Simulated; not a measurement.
System: RbBr (Pm-3m), space group Pm-3m.

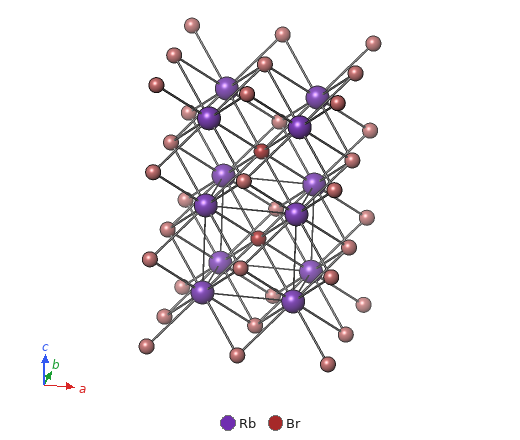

The structure (rubidium purple, bromine red). 1×1×2 cells are drawn. Some periodic images of atoms are drawn too.

It takes space group Pm-3m (No. 221, cubic). Conventional cell: a = 3.968 Å, b = 3.968 Å, c = 3.968 Å, α = 90.00°, β = 90.00°, γ = 90.00°. Nearest to Rb lie 8 Br at 3.44 Å. Nearest to Br lie 8 Rb at 3.44 Å. Farther neighbours and most contacts between anions are not listed.

```cif
data_structure
_symmetry_space_group_name_H-M 'P 1'
_symmetry_Int_Tables_number 1
_cell_length_a 3.9678
_cell_length_b 3.9678
_cell_length_c 3.9678
_cell_angle_alpha 90.000
_cell_angle_beta 90.000
_cell_angle_gamma 90.000
_cell_volume 62.47
loop_
_atom_site_label
_atom_site_type_symbol
_atom_site_fract_x
_atom_site_fract_y
_atom_site_fract_z
_atom_site_occupancy
Rb1 Rb 0.00000 0.00000 0.00000 1
Br2 Br 0.50000 0.50000 0.50000 1
```

Computed with an electronic-structure code: DFT LDA, scalar-relativistic, plane waves, PAW; PAW set soft_1. Run with cutoff 420 eV, 6×6×6 k-mesh, 2×2×2 q-mesh, fixed occupations, PAW set soft 1. The PAW files were made for PBE and serve the other functionals too.

Without the LO-TO term. Patterns of degenerate modes are one choice out of their space.

Question: What does the calculation give for the vibrational modes at Γ?

2 atoms give 6 modes, of which three are translations at zero and 3 are optical. In the optical mode the centre of mass rests, so Br takes the share M(Rb)/(M(Br) + M(Rb)) = 52 % of the kinetic energy. The highest mode in this list at Γ, 88.6 cm⁻¹, has its largest share on Br (52 % of the kinetic energy).

Without the LO-TO term. Modes at Γ, with each element's share of the kinetic energy:

```tsv
mode	frequency (cm⁻¹)	symmetry	Rb %	Br %
1	0.0	acoustic	52	48
2	0.0	acoustic	52	48
3	0.0	acoustic	52	48
4	88.6	T1u	48	52
5	88.6	T1u	48	52
6	88.6	T1u	48	52
```

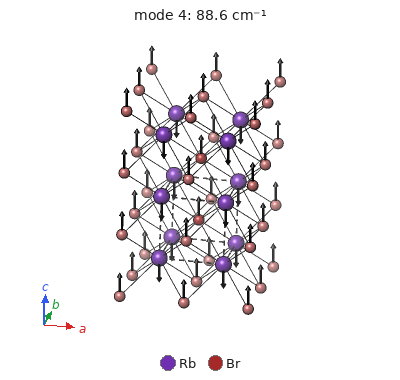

Displacement patterns of mode 4 at Γ; arrows are exaggerated. 1×1×2 cells are drawn.

Run time: 15 s on 4 threads of Arm Neoverse V1, shared host (DFPT phonons, LDA, RbBr, 2 atoms, k-mesh 6×6×6, cutoff 420 eV, q-mesh 2×2×2).

[Logs are printed without paths, hosts, clocks, repeated set-up lines and the standing remarks that a program may print on its own settings, such as how far it seeks lower states.]

[Hosts, paths, dates, database ids (printed as entryN), source tags and the programs' standing remarks are cut or masked in the printed files.]
